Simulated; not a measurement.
CoTe2 (Mattagamite), space group Pnnm: site moment.

Level of theory: PBE with U = 3.5 eV on Co d; plane-wave spin-polarised DFT, collinear, default PAW files, self-consistent single point. Run with cutoff 420 eV, 2×4×6 k-mesh, Fermi-Dirac occupations, smearing width 0.1 eV, search for lower states off, initial order antiferro q=(1/2,1/2,0) +-+-, supercell matrix ([2, 0, 0], [1, 1, 0], [0, 0, 1]), start orbitals matrices of the lowest run so far, starting moments 3 -3 3 -3 0 0 0 0 0 0 0 0 μB. The program's warnings: filled band counts differ across k points. Functional: PBE with U = 3.5 eV on Co d. The state is antiferromagnetic and need not be the lowest. The cell is a database entry; whether it is the phase that this substance takes at low temperature was not checked, so the results belong to this structure alone. The program's own search for lower states was off in the run that this rests on. This state has no gap, for one spin at least. Whether the real crystal is a metal was not checked: correlation or a distortion that this level or cell lacks can open a gap in such compounds, and a U can create order in a metal.

The database entry behind the starting cell is an old determination (1938), so it need not match the best structure at ambient conditions.

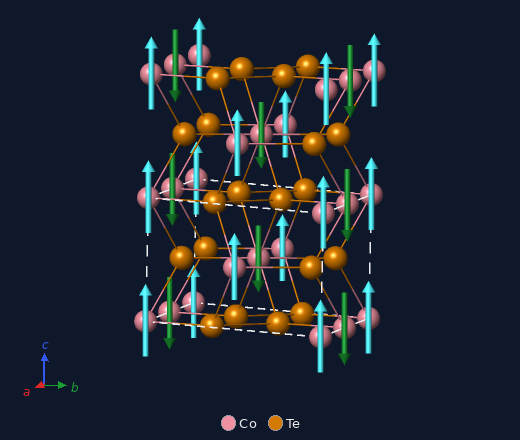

Site moment as arrows, the longest 1.29 μB. Up and down stand for the sign. Arrows give size and sign along the axis of quantisation, drawn up and down the page. The two directions have two colours. Bonds to atoms that aren't drawn are left out. 1×1×2 cells are drawn. Some periodic images of atoms are drawn too.

What are the main numbers here, and why do they look so?

Opposed moments of equal size cancel, so the cell has no net moment. Of the site moment by atom, the largest in size is 1.29 μB, on Co1.

Run time: 33 s on 4 threads of Arm Neoverse V1, shared host (SCF, PBE+U, spin-polarised, CoTe2, 12 atoms, k-mesh 2×4×6, cutoff 420 eV).

[Hosts, paths, dates, database ids (printed as entryN), source tags and the programs' standing remarks are cut or masked in the printed files.]

[Where a cell is said to come from a database of computed structures, the database is the Materials Project.]
